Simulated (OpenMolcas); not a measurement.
# Multiconfigurational calculation, with input and output: Ni²⁺

System: Ni²⁺, among 4 point charges of −2 e at 1.68 Å, square (D4h), whose field is part of the energies.
Method: state-averaged CASSCF, active space 8 electrons in the shell 3d, basis ANO-RCC-VTZP, DKH2 scalar Hamiltonian, spin-orbit coupling by RASSI with atomic mean-field integrals (OpenMolcas).

**The input**
```
&GATEWAY
Coord
1

Ni 0.0 0.0 0.0
Basis=ANO-RCC-VTZP
Group=XYZ
NoMove
AngMom=0.0 0.0 0.0
AMFI
XField
2 Angstrom 0
1.680000 0.000000 0.000000 -2.000000
0.000000 1.680000 0.000000 -2.000000
&SEWARD
&RASSCF
FileOrb=start.orb
Symmetry=1
Spin=3
nActEl=8 0 0
Inactive=3 6
Ras2=5 0
CIRoot=10 10 1
SDav=10
CIMx=300
Iter=120 100
PrWF=0.3
OrbListing=Nothing
MaxOrb=0
SupSym
1
15 4 5 6 7 8 12 13 14 15 16 17 18 19 20 21
0
>>> COPY $Project.JobIph JOB001
&RASSCF
FileOrb=start.orb
Symmetry=1
Spin=1
nActEl=8 0 0
Inactive=3 6
Ras2=5 0
CIRoot=15 15 1
SDav=15
CIMx=300
Iter=120 100
PrWF=0.3
OrbListing=Nothing
MaxOrb=0
SupSym
1
15 4 5 6 7 8 12 13 14 15 16 17 18 19 20 21
0
>>> COPY $Project.JobIph JOB002
&RASSI
NrOfJobIphs=2 10 15
1 2 3 4 5 6 7 8 9 10
1 2 3 4 5 6 7 8 9 10 11 12 13 14 15
IphNames
JOB001
JOB002
EJob
SpinOrbit
DIPRint=1.0
SOCoupling=1000.0
Subsets=2
Property=9
'ANGMOM' 1 'ANGMOM' 2 'ANGMOM' 3 'MLTPL  1' 1 'MLTPL  1' 2 'MLTPL  1' 3
'AMFI' 1 'AMFI' 2 'AMFI' 3
SOProperty=3
'ANGMOM' 1 'ANGMOM' 2 'ANGMOM' 3
```

The file start.orb holds starting orbitals from an earlier step. A driver script formed the levels outside the program, from RASSI's spin-orbit matrix and the active-space energies, averaged over the components of each term or state.

Hardware: 1 thread of Arm Neoverse V1, 24 GiB of memory available, shared host.

Run as:
```bash
OMP_NUM_THREADS=1 MOLCAS_MEM=1689 MOLCAS_PROJECT=a pymolcas a.inp > a.log  # once for each step of the input, in one work folder
```

**Log (extracts)**
```
--- SEWARD ---
Basis set label: NI.ANO-RCC...6S5P3D2F1G.

      Electronic valence basis set:
      ------------------
      Associated Effective Charge  28.000000 au
      Associated Actual Charge     28.000000 au
      Nuclear Model: Point charge

      Shell  nPrim  nBasis  Cartesian Spherical Contaminant
         s      21       6        X
         p      15       5        X
         d      10       3                 X
         f       6       2                 X
         g       4       1                 X
                  Relativistic Douglas-Kroll-Hess integrals:
                    - DKH order of Hamiltonian: 2
                    - DKH order of Properties : 0
                  Atomic mean-field integrals
--- RASSCF ---
Wave function specifications:
      -----------------------------

      Number of closed shell electrons          18
      Number of electrons in active shells       8
      Max number of holes in RAS1 space          0
      Max nr of electrons in RAS3 space          0
      Number of inactive orbitals                9
      Number of active orbitals                  5
      Number of secondary orbitals              45
      Spin quantum number                      1.0
      State symmetry                             1
Orbital specifications:
      -----------------------

      Symmetry species                           1   2
                                                ag  au
      Frozen orbitals                            0   0
      Inactive orbitals                          3   6
      Active orbitals                            5   0
      RAS1 orbitals                              0   0
      RAS2 orbitals                              5   0
      RAS3 orbitals                              0   0
      Secondary orbitals                        22  23
      Deleted orbitals                           0   0
      Number of basis functions                 30  29
      Number of CSFs                            10
      Number of root(s) required                10
      Iter CI   SX   CI       RASSCF       Energy    max ROT     max BLB   max BLB  Level Ln srch  Step   QN
          iter iter root      energy       change     param      element    value   shift minimum  type update
 Nr of preliminary CI iterations:   1
      Total energies have been shifted. Add                -1000.00 au
        1   1   11    0  -523.14489746    0.00E+00  -1.39E-01*   8  16 1  4.50E-01*  0.00   0.00    SX    NO
        2   1   13    0  -523.20227375   -5.74E-02* -8.47E-02    6  12 2  2.73E-01*  0.00   0.00    SX    NO
        3   1   12    0  -523.20446588   -2.19E-03*  7.39E-02    5  11 2 -2.40E-01*  0.00   0.00    SX    NO
        4   1   13    0  -523.21189919   -7.43E-03*  7.39E-02    6  12 2  2.32E-01*  0.00   0.00    SX    NO
        5   1   12    0  -523.21142417    4.75E-04* -2.33E-02    6  12 2 -2.25E-01*  0.00   0.50    LS   YES
        6   1   12    0  -523.24784334   -3.64E-02* -2.58E-02    6  12 2 -7.95E-02*  0.00   1.58    SX   YES
        7   1   12    0  -523.24997942   -2.14E-03* -2.07E-02    6  12 2  6.65E-02*  0.00   0.56    SX   YES
        8   1   11    0  -523.25087730   -8.98E-04* -1.81E-02    6  12 2 -5.62E-02*  0.00   0.54    SX   YES
        9   1   12    0  -523.25154118   -6.64E-04* -1.60E-02    6  12 2  4.94E-02*  0.00   0.53    SX   YES
       10   1   11    0  -523.25190377   -3.63E-04*  1.45E-02    6  12 2 -4.42E-02*  0.00   0.53    SX   YES
        ...
       78   1   11    0  -523.25341340    3.43E-08*  3.08E-03    6  12 2 -1.28E-02*  0.00   0.50    SX   YES
       79   1   10    0  -523.25352756   -1.14E-04*  8.84E-04    6  12 2  5.19E-03*  0.00   0.71    QN   YES
       80   1    5    0  -523.25354991   -2.23E-05* -2.81E-06    5  18 1  1.09E-05   0.00   1.00    QN   YES
       81   1    3    0  -523.25354991   -1.38E-10   2.46E-07    3  12 2  1.22E-06   0.00   1.02    QN   YES
      Convergence after 81 iterations
       82   1    3    0  -523.25354991   -9.09E-13   2.46E-07    7  15 1  2.80E-07   0.00   1.02    QN   YES
      Natural orbitals and occupation numbers for root  1
      sym 1:   1.097353   1.902647   2.000000   1.902647   1.097353
      Natural orbitals and occupation numbers for root  2
      sym 1:   2.000000   2.000000   1.000000   2.000000   1.000000
      Natural orbitals and occupation numbers for root  3
      sym 1:   1.893560   1.893560   2.000000   1.106440   1.106440
::    RASSCF root number  1 Total energy:  -1523.31201383
::    RASSCF root number  2 Total energy:  -1523.30732747
::    RASSCF root number  3 Total energy:  -1523.30579884
::    RASSCF root number  4 Total energy:  -1523.30579884
::    RASSCF root number  5 Total energy:  -1523.27739485
::    RASSCF root number  6 Total energy:  -1523.27146069
::    RASSCF root number  7 Total energy:  -1523.27146069
::    RASSCF root number  8 Total energy:  -1523.19144075
::    RASSCF root number  9 Total energy:  -1523.14640158
::    RASSCF root number 10 Total energy:  -1523.14640158
--- RASSCF ---
Wave function specifications:
      -----------------------------

      Number of closed shell electrons          18
      Number of electrons in active shells       8
      Max number of holes in RAS1 space          0
      Max nr of electrons in RAS3 space          0
      Number of inactive orbitals                9
      Number of active orbitals                  5
      Number of secondary orbitals              45
      Spin quantum number                      0.0
      State symmetry                             1
Orbital specifications:
      -----------------------

      Symmetry species                           1   2
                                                ag  au
      Frozen orbitals                            0   0
      Inactive orbitals                          3   6
      Active orbitals                            5   0
      RAS1 orbitals                              0   0
      RAS2 orbitals                              5   0
      RAS3 orbitals                              0   0
      Secondary orbitals                        22  23
      Deleted orbitals                           0   0
      Number of basis functions                 30  29
      Number of CSFs                            15
      Number of root(s) required                15
      Iter CI   SX   CI       RASSCF       Energy    max ROT     max BLB   max BLB  Level Ln srch  Step   QN
          iter iter root      energy       change     param      element    value   shift minimum  type update
 Nr of preliminary CI iterations:   1
      Total energies have been shifted. Add                -1000.00 au
        1   1   10    0  -523.16751967    0.00E+00  -5.29E-03    6  14 1 -1.08E-02*  0.00   0.00    SX    NO
        2   1   11    0  -523.16760577   -8.61E-05*  3.55E-03    4  12 2 -1.16E-02*  0.00   0.00    SX    NO
        3   1   11    0  -523.16759971    6.07E-06*  3.80E-03    4  12 2  1.05E-02*  0.00   0.00    SX    NO
        4   1   11    0  -523.16759081    8.90E-06* -3.94E-03    4  12 2 -1.13E-02*  0.00   0.00    SX    NO
        5   1   11    0  -523.16758206    8.74E-06*  2.84E-03    4  12 2  1.17E-02*  0.00   0.49    SX   YES
        6   1   10    0  -523.16767751   -9.54E-05* -8.30E-04    4  12 2 -4.84E-03*  0.00   0.71    QN   YES
        7   1    6    0  -523.16769727   -1.98E-05*  7.23E-06    5  13 1  2.86E-05   0.00   1.01    QN   YES
        8   1    2    0  -523.16769727   -8.45E-10   1.22E-07    1  12 2  9.30E-07   0.00   1.00    QN   YES
      Convergence after  8 iterations
        9   1    2    0  -523.16769727   -1.82E-12   1.22E-07    4  12 2  2.08E-07   0.00   1.00    QN   YES
      Natural orbitals and occupation numbers for root  1
      sym 1:   1.958180   1.996704   1.937744   1.958180   0.149192
      Natural orbitals and occupation numbers for root  2
      sym 1:   1.000000   2.000000   2.000000   2.000000   1.000000
      Natural orbitals and occupation numbers for root  3
      sym 1:   0.198576   1.915705   1.945107   1.945107   1.995505
::    RASSCF root number  1 Total energy:  -1523.27588877
::    RASSCF root number  2 Total energy:  -1523.25374765
::    RASSCF root number  3 Total energy:  -1523.23072989
::    RASSCF root number  4 Total energy:  -1523.22486329
::    RASSCF root number  5 Total energy:  -1523.22486329
::    RASSCF root number  6 Total energy:  -1523.21745085
::    RASSCF root number  7 Total energy:  -1523.19227429
::    RASSCF root number  8 Total energy:  -1523.17886625
::    RASSCF root number  9 Total energy:  -1523.17886625
::    RASSCF root number 10 Total energy:  -1523.12284257
::    RASSCF root number 11 Total energy:  -1523.12121845
::    RASSCF root number 12 Total energy:  -1523.10707115
::    RASSCF root number 13 Total energy:  -1523.10707115
::    RASSCF root number 14 Total energy:  -1523.10261809
::    RASSCF root number 15 Total energy:  -1522.97708711
--- RASSI ---
SPIN-FREE ENERGIES:
  (Shifted by EMIN (a.u.) =      -1523.3120138285)

 SF State       Relative EMIN(au)   Rel lowest level(eV)    D:o, cm**(-1)      L_eff

     1             0.0000000000        0.0000000000              0.0000         2.2
     2             0.0046863619        0.1275224038           1028.5376         3.0
     3             0.0062149922        0.1691185536           1364.0331         3.0
     4             0.0062149922        0.1691185536           1364.0331         3.0
     5             0.0346189780        0.9420303823           7597.9874         3.0
    11             0.0361250590        0.9830129341           7928.5340         3.1
     7             0.0405531388        1.1035071239           8900.3852         2.9
     6             0.0405531388        1.1035071239           8900.3852         2.9
    12             0.0582661740        1.5855033668          12787.9471         4.0
    13             0.0812839377        2.2118486255          17839.7623         3.1
    14             0.0871505398        2.3714870007          19127.3326         2.4
    15             0.0871505398        2.3714870007          19127.3326         2.4
    16             0.0945629765        2.5731896794          20754.1744         2.6
    17             0.1197395410        3.2582788988          26279.7916         2.4
     8             0.1205730807        3.2809606689          26462.7324         2.2
    18             0.1331475801        3.6231302311          29222.5161         3.8
    19             0.1331475801        3.6231302311          29222.5161         3.8
    10             0.1656122505        4.5065389149          36347.6876         1.3
     9             0.1656122505        4.5065389149          36347.6876         1.3
    20             0.1891712555        5.1476120993          41518.2916         3.6
    21             0.1907953822        5.1918068380          41874.7462         3.7
    22             0.2049426761        5.5767743187          44979.7183         3.9
    23             0.2049426761        5.5767743187          44979.7183         3.9
    24             0.2093957412        5.6979483927          45957.0531         4.0
    25             0.3349267154        9.1138202155          73507.9174         0.3
     Dipole printing threshold changed to   1.00000000E+00
Eigenvalues of complex Hamiltonian:
   -----------------------------------
  (Shifted by EMIN (a.u.) =      -1523.3120138285)

 SO State       Relative EMIN(au)   Rel lowest level(eV)    D:o, cm**(-1)     J-value

     1            -0.0014023220        0.0000000000              0.0000         2.8
     2            -0.0005243707        0.0238902716            192.6880         2.6
     3            -0.0005243707        0.0238902716            192.6880         2.6
     4             0.0024575301        0.1050319285            847.1396         3.2
     5             0.0026043655        0.1090275234            879.3663         2.8
     6             0.0026043655        0.1090275234            879.3663         2.8
     7             0.0026093405        0.1091628982            880.4582         1.8
     8             0.0029231274        0.1177014741            949.3264         1.6
     9             0.0081272815        0.2593137232           2091.5062         1.4
    10             0.0081272815        0.2593137232           2091.5062         1.4
    11             0.0091390337        0.2868449025           2313.5602         2.0
    12             0.0112941656        0.3454890297           2786.5569         1.1
    13             0.0324391351        0.9208729604           7427.3413         3.3
    14             0.0336850438        0.9547758628           7700.7867         3.0
    15             0.0336850438        0.9547758628           7700.7867         3.0
    16             0.0364599233        1.0302841827           8309.8023         1.9
    17             0.0403873463        1.1371548070           9171.7721         2.5
    18             0.0409836747        1.1533817282           9302.6510         2.7
    19             0.0413880404        1.1643850807           9391.3990         2.5
    20             0.0415298597        1.1682441783           9422.5247         2.2
    21             0.0415298597        1.1682441783           9422.5247         2.2
    22             0.0423801340        1.1913813233           9609.1384         1.8
    23             0.0584920807        1.6298097256          13145.3020         1.6
    24             0.0816565687        2.2601475580          18229.3194         1.8
    25             0.0873081532        2.4139350044          19469.6988         2.1
    26             0.0873081532        2.4139350044          19469.6988         2.1
    27             0.0946957872        2.6149627688          21091.0971         1.8
    28             0.1196114474        3.2929524214          26559.4524         1.6
    29             0.1205033205        3.3172215238          26755.1960         2.6
    30             0.1207001673        3.3225779986          26798.3988         2.4
    31             0.1207001673        3.3225779986          26798.3988         2.4
    32             0.1333164995        3.6658858865          29567.3637         2.8
    33             0.1333164995        3.6658858865          29567.3637         2.8
    34             0.1640517898        4.5022357442          36312.9802         1.3
    35             0.1642556203        4.5077822523          36357.7158         1.3
    36             0.1657020953        4.5471428448          36675.1804         1.5
    37             0.1657020953        4.5471428448          36675.1804         1.5
    38             0.1669953746        4.5823347669          36959.0224         1.2
    39             0.1670985431        4.5851421229          36981.6653         1.3
    40             0.1894906283        5.1944618036          41896.1599         3.1
    41             0.1910584735        5.2371250436          42240.2621         3.2
Weights of the five most important spin-orbit-free states for each spin-orbit state.

 SO State  Total energy (au)           Spin-free states, spin, and weights
 -------------------------------------------------------------------------------------------------------
    1        -0.001402       1 1.0  0.8815    3 1.0  0.0535    4 1.0  0.0535   11 0.0  0.0060   13 0.0  0.0024
    2        -0.000524       1 1.0  0.9164    3 1.0  0.0445    2 1.0  0.0194    4 1.0  0.0151    7 1.0  0.0024
    3        -0.000524       1 1.0  0.9164    4 1.0  0.0445    2 1.0  0.0194    3 1.0  0.0151    6 1.0  0.0024
    4         0.002458       2 1.0  0.7632    4 1.0  0.1156    3 1.0  0.1156    6 1.0  0.0026    7 1.0  0.0026
    5         0.002604       2 1.0  0.6625    4 1.0  0.1998    3 1.0  0.0659    1 1.0  0.0631    5 1.0  0.0082
    6         0.002604       2 1.0  0.6625    3 1.0  0.1998    4 1.0  0.0659    1 1.0  0.0631    5 1.0  0.0082
    7         0.002609       3 1.0  0.4964    4 1.0  0.4964   12 0.0  0.0025    7 1.0  0.0024    6 1.0  0.0024
    8         0.002923       3 1.0  0.4405    4 1.0  0.4405    1 1.0  0.0976   11 0.0  0.0132    7 1.0  0.0040
    9         0.008127       3 1.0  0.6738    2 1.0  0.3068    1 1.0  0.0162    5 1.0  0.0018   15 0.0  0.0006
   10         0.008127       4 1.0  0.6738    2 1.0  0.3068    1 1.0  0.0162    5 1.0  0.0018   14 0.0  0.0006
   11         0.009139       3 1.0  0.4959    4 1.0  0.4959    6 1.0  0.0031    7 1.0  0.0031   16 0.0  0.0016
   12         0.011294       3 1.0  0.3812    4 1.0  0.3812    2 1.0  0.2344    6 1.0  0.0011    7 1.0  0.0011
```

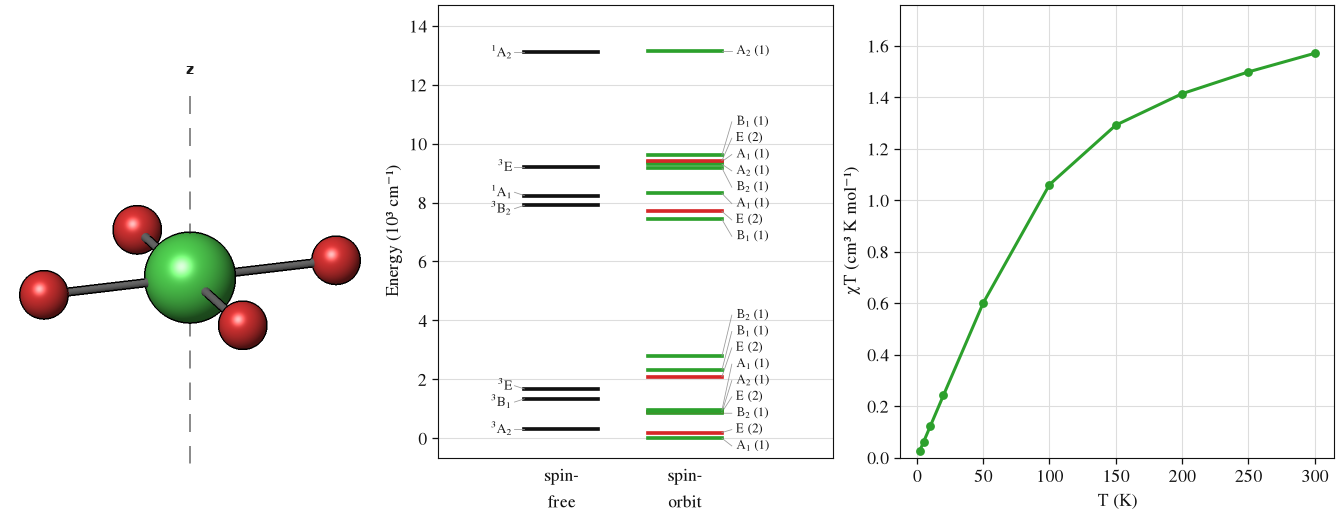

**Figure 1.** Ni²⁺ (3d⁸) among 4 point charges of −2 e at 1.68 Å, arranged as: square (D4h), with its levels and susceptibility. Labels give the representation in O, Td, D4 or D3 as the site allows (double group for half-integer spin) where it could be assigned and, in brackets, the degeneracy; spin-free states, where drawn, share the zero of the spin-orbit levels. Powder susceptibility by Van Vleck's formula. The ground level is A₁, non-degenerate, 99 % from states of spin multiplicity 3. The next level lies at 193 cm⁻¹ (E). The lowest spin-free state is ³A₂; of the same spin there follow at 1,030 cm⁻¹ (³B₁), 1,360 cm⁻¹ (³E) and 7,600 cm⁻¹ (³B₂) above it. χT is 0.0242 cm³ K mol⁻¹ at 2 K and 1.57 at 300 K, an effective moment of 3.54 μB.

**Summary**

| quantity | value |
| --- | --- |
| outcome | converged |
| energy of the lowest spin-free term | −1523.31201 hartree |
| energy of the lowest spin-orbit level | −1523.31342 hartree |
| largest spread among components of a term | 0.0 cm⁻¹ |
| wall time | 11 s |

**Notes**

Without dynamic correlation the splittings between terms come out too large, often by 20 to 50 %. Limits: point charges lack covalency, field too small at true ligand charges.
